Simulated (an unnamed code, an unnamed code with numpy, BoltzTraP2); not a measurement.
# What limits the mobility in RbLuSe2

Estimate the carrier mobilities of RbLuSe2 from masses, dielectric constants, phonons and deformation potentials. The cell was relaxed beforehand at this level; its volume lies 2.1 % under that of the starting entry.

Calculated with the unnamed code; DFT PBEsol, scalar-relativistic, plane waves, PAW.

## Step 1: The starting structure

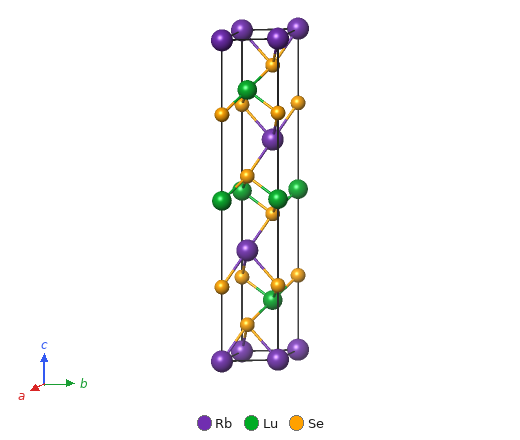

The cell as given, slightly off an axis (rubidium purple, lutetium green, selenium orange). This picture shows the conventional cell, with its axes. Bonds to atoms that aren't drawn are left out. Some periodic images of atoms are drawn too.

Coordinates:

```cif
data_structure
_symmetry_space_group_name_H-M 'R-3m:H'
_symmetry_Int_Tables_number 166
_cell_length_a 4.0920
_cell_length_b 4.0920
_cell_length_c 23.5346
_cell_angle_alpha 90.000
_cell_angle_beta 90.000
_cell_angle_gamma 120.000
_cell_volume 341.28
loop_
_atom_site_label
_atom_site_type_symbol
_atom_site_symmetry_multiplicity
_atom_site_Wyckoff_symbol
_atom_site_fract_x
_atom_site_fract_y
_atom_site_fract_z
_atom_site_occupancy
Rb1 Rb 3 a 0.00000 0.00000 0.00000 1
Lu1 Lu 3 b 0.66667 0.33333 0.83333 1
Se1 Se 6 c 0.33333 0.66667 0.89810 1
```

## Step 2: Tighter thresholds

The runs that follow take small differences, which need a base closer to rest than an ordinary relaxation gives.

input.yaml

```yaml
crystal:
  lattice:
    - [2.0460003105, 1.18125883, 7.8448773578]
    - [-2.0460003105, 1.18125883, 7.8448773578]
    - [0.0, -2.3625176601, 7.8448773578]
  atoms:
    - { symbol: Rb, position: [1.0, 0.0, 0.0] }
    - { symbol: Lu, position: [0.5, 0.5, 0.5] }
    - { symbol: Se, position: [0.2314318572, 0.2314318572, 0.2314318572] }
    - { symbol: Se, position: [0.7685681428, 0.7685681428, 0.7685681428] }
kpoints:
  mp_grid: { grid: [9, 9, 9] }
hamiltonian:
  xc: pbesol
scf:
  occupations: { method: fixed }
output:
  forces: true
  stress: true
  eigenvalues: true
relax:
  adjacent_minimum: "off"
  f_tol: 0.001
  max_steps: 60
  cell: { stress_tol: 0.01 }
```

Launch:

```bash
> dft run input.yaml --threads 2 --pin off --max-ram 5120MiB --backend cpu --events-out ev --progress --plain --runs-dir out
```

Numbers of over 12 decimals in the logs are rounded to 6 here.

Log:

```text
[...]
cell:  # Å, volume = 113.7706 Å³
    - [2.045901, 1.181202, 7.846396]
    - [-2.045901, 1.181202, 7.846396]
    - [0, -2.362403, 7.846396]
  atoms:
    - { symbol: Rb, position: [1.0, 0.0, 0.0] }
    - { symbol: Lu, position: [0.500000, 0.500000, 0.500000] }
    - { symbol: Se, position: [0.231432, 0.231432, 0.231432] }
    - { symbol: Se, position: [0.768568, 0.768568, 0.768568] }
[key lines of the parts left out:]
SCF converged after 8 iterations
Free energy (F): -28683.634750 eV
Fermi energy:    8.160536 eV
P = ⅓ Tr σ = -0.0010 GPa (-0.010 kbar)
```

Elapsed: 23 s, on 2 threads of Intel Xeon 6975P-C (Granite Rapids), shared host; peak memory 0.68 GiB; 44 s of CPU time.

Little changed from the start: no atom moved by 0.005 Å and no cell edge by 0.1 %.

Numbers from this step:

* free energy: -28683.6348 eV
* pressure: -0.001036 GPa
* energy per atom: -7170.9087 eV
* volume per atom: 28.44 Å³
* VBM k: 0, 0, 0
* CBM k: 0.1111, -0.4444, -0.4444
* gap on the ground-state mesh: 1.787 eV
* direct gap on the ground-state mesh: 2.533 eV

## Step 3: Effective masses

The curvature is taken from levels at small steps around each extremum, in 13 directions and at two step lengths.

input.yaml

```yaml
crystal:
  lattice:
    - [2.0459011606, 1.1812015858, 7.8463961789]
    - [-2.0459011606, 1.1812015858, 7.8463961789]
    - [0.0, -2.3624031717, 7.8463961789]
  atoms:
    - { symbol: Rb, position: [1.0, 0.0, 0.0] }
    - { symbol: Lu, position: [0.5, 0.5, 0.5] }
    - { symbol: Se, position: [0.2314318767, 0.2314318767, 0.2314318767] }
    - { symbol: Se, position: [0.7685681233, 0.7685681233, 0.7685681233] }
kpoints:
  mp_grid: { grid: [9, 9, 9] }
hamiltonian:
  xc: pbesol
scf:
  occupations: { method: gaussian, width: 0.01 }
  n_extra_bands: 10
output:
  eigenvalues: true
  eigenstates:
    kpoints:
      - [0.0, -0.5, -0.5]
      - [0.002604922, -0.502604922, -0.5]
      - [0.001503953, -0.498496047, -0.503007905]
      - [0.009990342, -0.490009658, -0.490009658]
      - [0.002905413, -0.500778503, -0.50212691]
      - [0.000778503, -0.502905413, -0.49787309]
      - [0.008906197, -0.49477772, -0.492935761]
      - [-0.00522228, -0.508906197, -0.507064239]
      [... 151 more points cut here ...]
checkpoint:
  read: start.run
  write: ck
  compress: false
  write_wavefunctions: false
  write_every: 100000
```

Log:

```text
Warning: checkpoint.read: basis.xc_grid differs: saved 2, current 1 (points along each axis for each point of the dense box; where the key is left out runs that use forces, runs that use the stress, dielectric runs by a finite field, finite-displacement phonons, runs of phonons.displacement_patterns under a GGA or a meta-GGA, phonons by method: dfpt, dielectric runs by the response, runs on support functions, runs on [...]
[...]
--- Band table (eV; the first three rows and the last of 85) ---
  k-point 0: bands = [... 29 lower, 6.4201, 7.7753, 8.1605, 8.1605, 10.6933, 11.1741, 11.3299, 11.3299, ... 6 higher]
  k-point 1: bands = [... 29 lower, 6.4570, 7.4491, 7.7931, 7.9681, 11.0051, 11.1322, 11.6069, 11.8148, ... 6 higher]
  k-point 2: bands = [... 29 lower, 6.4214, 6.5413, 7.5868, 7.6611, 10.7841, 11.6138, 12.1613, 12.5219, ... 6 higher]
  k-point 84: bands = [... 29 lower, 6.4921, 7.2461, 7.5295, 7.8923, 11.0310, 11.6292, 11.7001, 12.2287, ... 6 higher]
[key lines of the parts left out:]
SCF converged after 2 iterations
Free energy (F): -28683.634758 eV
Fermi energy:    9.053767 eV
```

Elapsed: 14 s, on 2 threads; peak memory 0.68 GiB.

This step gave:

* gap: 1.759 eV
* least direct gap at the extrema: 2.533 eV

Principal masses from central differences at 0.008 and 0.03 1/Å; none where several bands meet, where no mass tensor could be fitted or where the gap at the point is too small for a parabola. Band extrema:

| band | point | k1 | k2 | k3 | valleys in the zone | degeneracy | E - E_VBM (eV) | direct gap there (eV) | m1 (m_e) | m2 (m_e) | m3 (m_e) | DOS mass of one valley (m_e) | conductivity mass (m_e) | non-parabolicity (1/eV) |
| --- | --- | --- | --- | --- | --- | --- | --- | --- | --- | --- | --- | --- | --- | --- |
| conduction | F | 0 | -0.5 | -0.5 | 3 | 1 | 1.759 | 2.701 | 0.251 | 0.477 | 1.8 | 0.6 | 0.453 | - |
| conduction | Γ | 0 | 0 | 0 | 1 | 1 | 2.533 | 2.533 | 0.188 | 0.314 | 0.314 | 0.264 | 0.257 | - |
| valence | Γ | 0 | 0 | 0 | 1 | 2 | 0 | 2.533 | - | - | - | - | - | - |

The refined gap is 1.759 eV, 28 meV under the value on the ground-state mesh, which misses an extremum. Spin–orbit coupling is left out, and with these heavy atoms it can move the edges and change the masses.

## Step 4: Deformation potentials

Levels of different cells share no zero. Differences between bands need none; single edges are taken against a deep semicore band.

This step: DFT PBEsol, scalar-relativistic, plane waves, PAW (unnamed code with numpy post-processing).

This step gave:

- modulus for uniform scaling (Voigt): 40.8 GPa
- conduction volume potential: 4.452 eV, from the deepest semicore band
- valence volume potential: 1.492 eV, from the deepest semicore band
- longitudinal constants: 78.5, 78.5, 75.2 GPa, along x, y and z of the run's Cartesian frame, ions relaxed
- effective acoustic potentials: 4.23, 2.39 eV, electrons and holes, as the scattering model takes them: the volume part, with a shear part where a uniaxial potential or b and d were obtained; below cubic symmetry the r.m.s. over the strain directions that were run, each counted once
- bulk modulus: 40.8 GPa
- volume deformation potential of the gap: 2.96 eV, dE_gap/dlnV
- pressure coefficient of the gap: -72.3 meV/GPa

Central differences at +-0.005; hydro per unit volume strain; mean over a degenerate set; potential at the nuclei: smooth potential under a Gaussian of 0.2 Å, mean over atoms; neither reference gives absolute potentials. Deformation, by row:

| strain | band | point | kx (Å⁻¹) | ky (Å⁻¹) | kz (Å⁻¹) | dE/d(strain), from the electrostatic potential at the nuclei (eV) | the same from the deepest semicore band (eV) | lowest branch less the mean (eV) | highest branch less the mean (eV) |
| --- | --- | --- | --- | --- | --- | --- | --- | --- | --- |
| hydro | conduction | F | 0.768 | 0.443 | -0.267 | - | 4.452 | - | - |
| hydro | valence | Γ | 0 | 0 | 0 | - | 1.492 | 0 | 0 |
| xx | conduction | F | 0.768 | 0.443 | -0.267 | - | 5.709 | - | - |
| xx | conduction | F | 0 | -0.887 | -0.267 | - | 4.924 | - | - |
| xx | valence | Γ | 0 | 0 | 0 | - | 1.116 | -2.283 | 2.283 |
| zz | conduction | F | 0.768 | 0.443 | -0.267 | - | 2.452 | - | - |
| zz | valence | Γ | 0 | 0 | 0 | - | 2.227 | 0 | 0 |

One per cent more volume, by uniform scaling, moves the gap of 1.76 eV by +30 meV.

## Step 5: Zone-centre phonons and dielectric response

The response to fields and displacements at Γ gives ε∞, the Born charges and the optical modes.

This step: DFT PBEsol, scalar-relativistic, plane waves, PAW (unnamed code).

input.yaml, the sections that differ from step 3:

```yaml
scf:
  occupations: { method: fixed }
output:
  eigenvalues: true
phonons:
  method: dfpt
  dielectric: true
  rigid_motions: translations
# crystal, kpoints, hamiltonian: as in step 3
# checkpoint: removed
```

Log:

```text
[...]
Crystal: 4 atoms, lattice volume = 113.771 Å³
Basis set: ecut = 420 eV, 2241 PW (Γ), exchange–correlation on 120×120×120 points (8 copies of the dense FFT grid, shifted against one another)
Bands: 40, of which v1, the nominal top of the filled ones, is band 33 counted from 1 (32 counted from 0)
Symmetry: 12 space group operations
k-points: 205 of 729 (irreducible under 2 space group operations, time reversal used)
[...]
optical modes at Γ + LO–TO along q̂ = [1.0000, 0.0000, 0.0000]:
      ω (cm⁻¹)  modes    IR ((D/Å)²/amu)
[...]
optical modes at Γ + LO–TO along q̂ = [0.0000, 1.0000, 0.0000]:
      ω (cm⁻¹)  modes    IR ((D/Å)²/amu)
[...]
optical modes at Γ + LO–TO along q̂ = [0.0000, 0.0000, 1.0000]:
      ω (cm⁻¹)  modes    IR ((D/Å)²/amu)
[...]
126.17      1             0.6547
        129.89      2             0.0000
        167.29      1             0.0000
        196.83      1             2.6706
[key lines of the parts left out:]
SCF converged after 11 iterations
Free energy (F): -28683.634750 eV
Fermi energy:    8.160537 eV
```

It took 13 min on 2 threads; peak memory 3.5 GiB.

Numbers from this step:

* CBM k: 0.4444, 0.4444, -0.1111
* point group: -3m

ε∞:

```
6.30 0.00 0.00
0.00 6.30 0.00
0.00 0.00 4.80
```

ε₀ (ions relaxed, fixed cell):

```
14.66  0.00  0.00
 0.00 14.66  0.00
 0.00  0.00  8.42
```

Born charge (rows field, columns displacement) (e), principal values of the symmetric part by kind of site:

| atom | atoms with these values | low | middle | high | mean |
| --- | --- | --- | --- | --- | --- |
| Rb1 | 1 | 1.01 | 1.01 | 1.97 | 1.33 |
| Lu2 | 1 | 1.66 | 4.31 | 4.31 | 3.43 |
| Se3 | 2 | -2.66 | -2.66 | -1.81 | -2.38 |

In full for Lu2:

```
4.31 0.00 0.00
0.00 4.31 0.00
0.00 0.00 1.66
```

Transverse modes. Infrared lines, with heights relative to the strongest:

| position (cm⁻¹) | label | IR intensity ((D/A)^2/amu), degenerate modes summed, relative |
| --- | --- | --- |
| 68 | Eu | 0.0 |
| 108 | A2u | 12 |
| 124 | Eu | 100 |
| 130 | Eg | 0.0 |
| 167 | A1g | 0.0 |
| 173 | A2u | 13 |

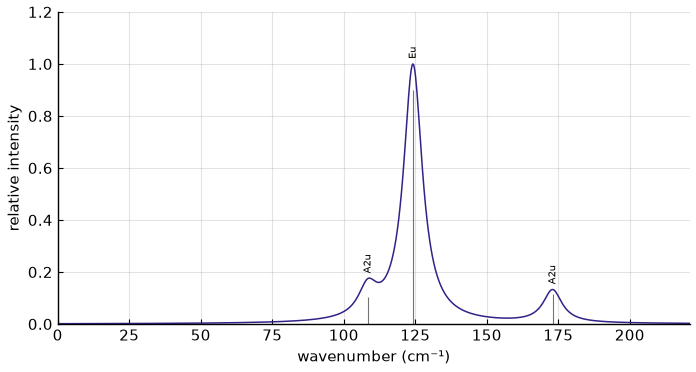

The infrared spectrum, broadened with Lorentzians of width 8 cm⁻¹; bars mark the lines.

No LO-TO term; unit eigenvectors of the mass-weighted matrix. The modes at Γ (shares of kinetic energy by element, %):

| mode | frequency (cm⁻¹) | symmetry | Rb % | Lu % | Se % |
| --- | --- | --- | --- | --- | --- |
| 1 | 0.0 | - | 20 | 42 | 38 |
| 2 | 0.0 | - | 20 | 42 | 38 |
| 3 | 0.0 | - | 20 | 42 | 38 |
| 4 | 68.1 | Eu | 76 | 22 | 2 |
| 5 | 68.1 | Eu | 76 | 22 | 2 |
| 6 | 108.4 | A2u | 79 | 7 | 14 |
| 7 | 124.2 | Eu | 4 | 36 | 60 |
| 8 | 124.2 | Eu | 4 | 36 | 60 |
| 9 | 129.9 | Eg | 0 | 0 | 100 |
| 10 | 129.9 | Eg | 0 | 0 | 100 |
| 11 | 167.3 | A1g | 0 | 0 | 100 |
| 12 | 173.0 | A2u | 1 | 51 | 49 |

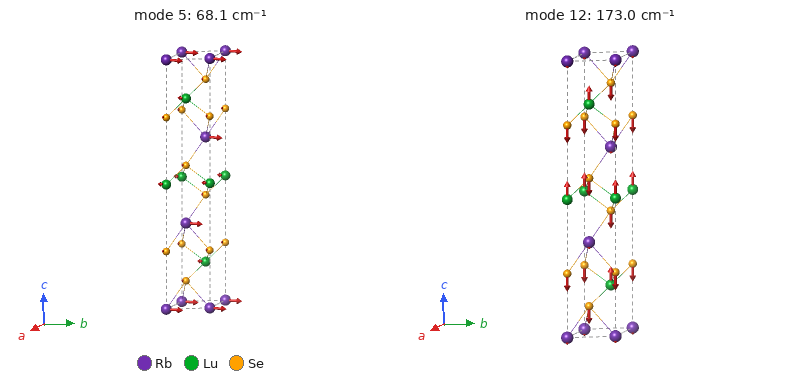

Displacement patterns of modes 5 and 12 at Γ; arrows are exaggerated. Bonds to atoms that aren't drawn are left out. Some periodic images of atoms are drawn too.

The ions raise the dielectric constant from 5.80 to 12.6, as means over the axes. At Γ itself the modes leave out the LO-TO term; with it the longitudinal polar modes lie above their transverse partners.

## Step 6: Polaron and mobility models

The masses and dielectric data now enter closed formulas: Feynman's polaron for polar coupling, and, with the potentials and the stiffness, relaxation times for acoustic, polar and impurity scattering.

This step: DFT PBEsol, scalar-relativistic, plane waves, PAW (unnamed code with numpy post-processing).

This step gave:

- electron hydrogenic level: 38.9 meV, effective-mass donor or acceptor, conductivity mass and static constant
- electron bohr radius: 14.7 Å
- hole hydrogenic level: 53.4 meV, effective-mass donor or acceptor, conductivity mass and static constant
- hole bohr radius: 10.7 Å
- Fröhlich estimate of the gap shift: -85.7 meV, zero-point, weak-coupling estimate
- Wannier exciton binding: 106, 22.5 meV, with eps_inf and with eps_static

Parabolic valleys; elastic rates added, polar scattering with in-scattering (Rode's ladder). Electrons at 300 K, model:

| n = N_ionised (cm^-3) | mobility (cm²/Vs) | \|S\| (uV/K) | conductivity (S/cm) | power factor (uW/cm K²) |
| --- | --- | --- | --- | --- |
| 1.00e15 | 49.3 | 1113 | 0.0079 | 0.00979 |
| 1.00e16 | 49.2 | 915 | 0.0788 | 0.066 |
| 1.00e17 | 48.3 | 719 | 0.773 | 0.399 |
| 1.00e18 | 45.1 | 527 | 7.22 | 2.01 |
| 1.00e19 | 40.6 | 337 | 65 | 7.41 |
| 1.00e20 | 40.7 | 157 | 653 | 16.1 |

Parabolic valleys; elastic rates added, polar scattering with in-scattering (Rode's ladder). Holes at 300 K, model:

| n = N_ionised (cm^-3) | mobility (cm²/Vs) | \|S\| (uV/K) | conductivity (S/cm) | power factor (uW/cm K²) |
| --- | --- | --- | --- | --- |
| 1.00e15 | 32.5 | 1113 | 0.0052 | 0.00644 |
| 1.00e16 | 32.4 | 915 | 0.0519 | 0.0434 |
| 1.00e17 | 31.9 | 718 | 0.511 | 0.263 |
| 1.00e18 | 30 | 526 | 4.8 | 1.33 |
| 1.00e19 | 26.9 | 337 | 43.2 | 4.91 |
| 1.00e20 | 26.9 | 158 | 430 | 10.8 |

Isotropic Froehlich model, one effective LO mode; binding, v, w, mass and radius near 0 K, while the mobility takes v and w at 300 K. Polarons, by row:

| carrier | Froehlich alpha | alpha hw (meV) | Feynman binding energy (meV) | v | w | model mass v²/w² (band masses) | radius (Å) | Hellwarth mobility at 300 K (cm²/Vs) |
| --- | --- | --- | --- | --- | --- | --- | --- | --- |
| electron | 1.76 | 40.1 | 41.3 | 3.16 | 2.71 | 1.36 | 31.5 | 35.7 |
| hole | 2 | 45.6 | 47.1 | 3.2 | 2.67 | 1.43 | 25.8 | 21.8 |

300 K, model. The mobility by carriers; values in cm²/Vs:

| carriers (cm^-3) | electron, mobility | hole, mobility |
| --- | --- | --- |
| 1.0e15 | 49.3 | 32.5 |
| 1.0e16 | 49.2 | 32.4 |
| 1.0e17 | 48.3 | 31.9 |
| 1.0e18 | 45.1 | 30 |
| 1.0e19 | 40.6 | 26.9 |
| 1.0e20 | 40.7 | 26.9 |

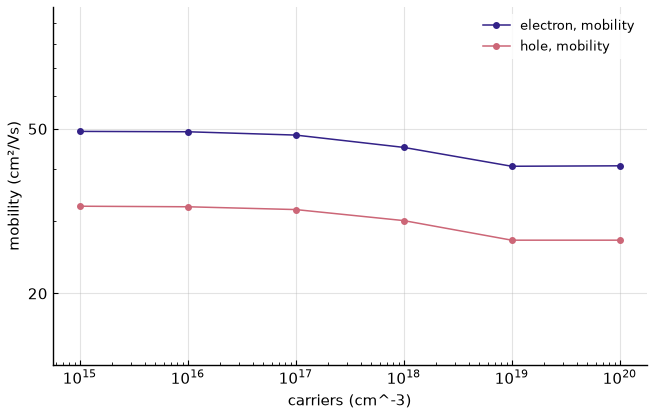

Mobility, plotted against carriers.

Models at n = N_ionised = 1e16 cm^-3; no intervalley or optical deformation scattering. The electron mobility by temperature; values in cm²/Vs:

| temperature (K) | Hellwarth polaron | acoustic | polar optical | impurity | total |
| --- | --- | --- | --- | --- | --- |
| 100 | 131 | 6520 | 420 | 14900 | 358 |
| 150 | 67.9 | 3550 | 144 | 24000 | 134 |
| 200 | 49.4 | 2310 | 84.9 | 34100 | 80.7 |
| 300 | 35.7 | 1260 | 51.6 | 56400 | 49.2 |
| 400 | 29.8 | 815 | 40.8 | 81100 | 38.4 |
| 500 | 26.4 | 583 | 35.3 | 1.1e5 | 32.7 |
| 700 | 22.3 | 352 | 29.3 | 1.7e5 | 26.3 |

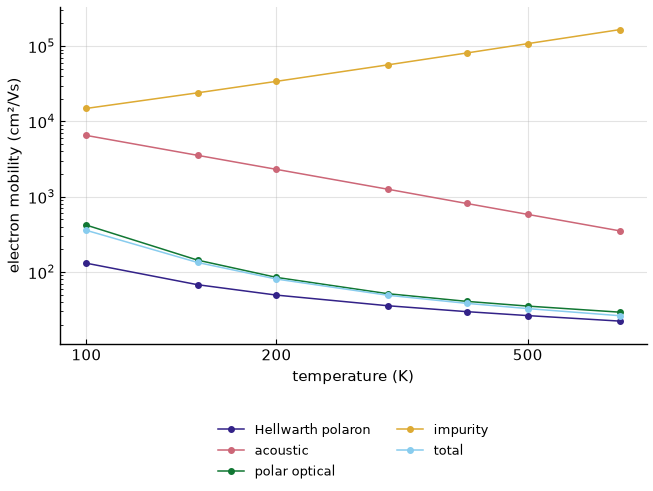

Electron mobility against temperature.

Models at n = N_ionised = 1e16 cm^-3; no intervalley or optical deformation scattering. Table of hole mobility by temperature; values in cm²/Vs:

| temperature (K) | Hellwarth polaron | acoustic | polar optical | impurity | total |
| --- | --- | --- | --- | --- | --- |
| 100 | 78.7 | 10100 | 269 | 11800 | 242 |
| 150 | 41.1 | 5520 | 92.6 | 19200 | 88.8 |
| 200 | 30 | 3580 | 54.4 | 27300 | 53 |
| 300 | 21.8 | 1950 | 33.1 | 45200 | 32.4 |
| 400 | 18.3 | 1270 | 26.2 | 65200 | 25.5 |
| 500 | 16.3 | 907 | 22.6 | 86800 | 21.9 |
| 700 | 13.8 | 547 | 18.7 | 1.3e5 | 17.9 |

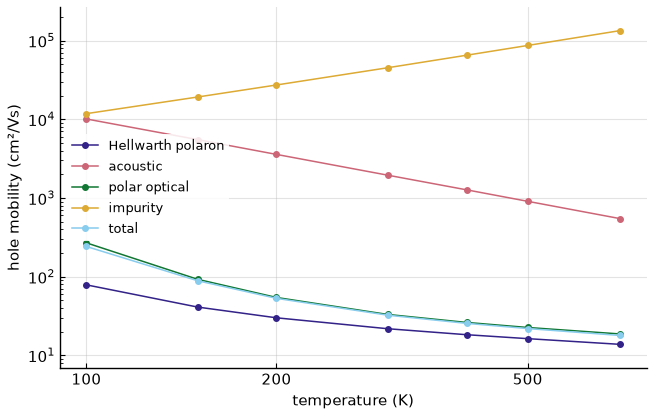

Hole mobility against temperature.

Formulas: α = (e²/4πε₀ħ)(1/ε∞ − 1/ε₀)√(m/2ħω) with the density-of-states mass of one valley; Feynman's variational v and w at temperature (Ōsaka), with Hellwarth's mobility on the conductivity mass; acoustic rate ∝ D² kT g(E)/C; Brooks–Herring impurities; elastic rates added at each energy, and the polar term solved with its in-scattering on Rode's ladder of energies E ± ħω; hydrogenic level 13.6 eV · m/ε₀² on the conductivity mass. The relaxation-time rows were computed again from the same inputs, since a first pass had left out the in-scattering and read low.

The models took:

| Quantity | Value |
| --- | --- |
| masses from | DFT PBEsol, scalar-relativistic, plane waves, PAW  |
| coupling from | DFT PBEsol, scalar-relativistic, plane waves, PAW  |
| ε∞ | 5.801  |
| ε static | 12.58  |
| LO energy | 22.84 meV, effective (Hellwarth-Biaggio B) |
| longitudinal modulus | 77.4 GPa |
| potential reference | deepest semicore band  |
| electron DOS mass | 0.6 m_e, one valley and band |
| electron conductivity mass | 0.453 m_e |
| electron valleys or bands | 3  |
| electron deformation potential | 4.23 eV (0.5 at least) |
| hole DOS mass | 0.775 m_e, one valley and band |
| hole conductivity mass | 0.622 m_e |
| hole valleys or bands | 2  |
| hole deformation potential | 2.39 eV (0.5 at least) |

## Step 7: Summary of results

- electron polaron: α = 1.76, binding 41.3 meV, Hellwarth mobility (polar modes) 35.7 cm²/Vs at 300 K
- hole polaron: α = 2, binding 47.1 meV, Hellwarth mobility (polar modes) 21.8 cm²/Vs at 300 K
- electron mobility, model, 300 K, 1e17 cm⁻³: 48.3 cm²/Vs
- hole mobility, model, 300 K, 1e17 cm⁻³: 31.9 cm²/Vs
- electron hydrogenic level: 38.9 meV, effective-mass donor or acceptor, conductivity mass and static constant
- electron bohr radius: 14.7 Å
- hole hydrogenic level: 53.4 meV, effective-mass donor or acceptor, conductivity mass and static constant
- hole bohr radius: 10.7 Å
- Fröhlich estimate of the gap shift: -85.7 meV, zero-point, weak-coupling estimate
- Wannier exciton binding: 106, 22.5 meV, with eps_inf and with eps_static

In words: The relaxation-time mobilities include in-scattering, computed again from the inputs after a first pass without it. Both carriers couple with intermediate strength, and form large polarons of raised mass. The continuum model cannot tell whether a carrier traps itself on a few atoms, as holes do in many halides and oxides. Two models stand side by side: the polaron model dresses the carrier and counts polar modes alone, while the relaxation-time model keeps the bare mass and adds acoustic and impurity scattering, so their mobilities need not agree. Hellwarth's formula also reads low where kT is well under the phonon energy, by about 3kT/2ħω. For electrons at 300 K and 1e16 cm⁻³ the polar optical scattering limits the model's mobility. For holes at 300 K and 1e16 cm⁻³ the polar optical scattering limits the model's mobility. The masses differ strongly by direction, which one averaged mobility hides. These are closed-form models on parabolic, isotropic bands, good for trends. They leave out intervalley, optical deformation and piezoelectric scattering, so where polar coupling is weak the mobilities can be several times too high, for holes up to ten times. Semilocal functionals usually give gaps that are too small, and light masses that are too light along with them. Spin–orbit coupling is left out, which can shift and split bands of the heavier elements.

[Launcher and loader lines and one remark on files are left out of these logs.]

[Logs are printed without paths, hosts, clocks, repeated set-up lines and the standing remarks that a program may print on its own settings, such as how far it seeks lower states.]

[Hosts, paths, dates, database ids (printed as entryN), source tags and the programs' standing remarks are cut or masked in the printed files.]
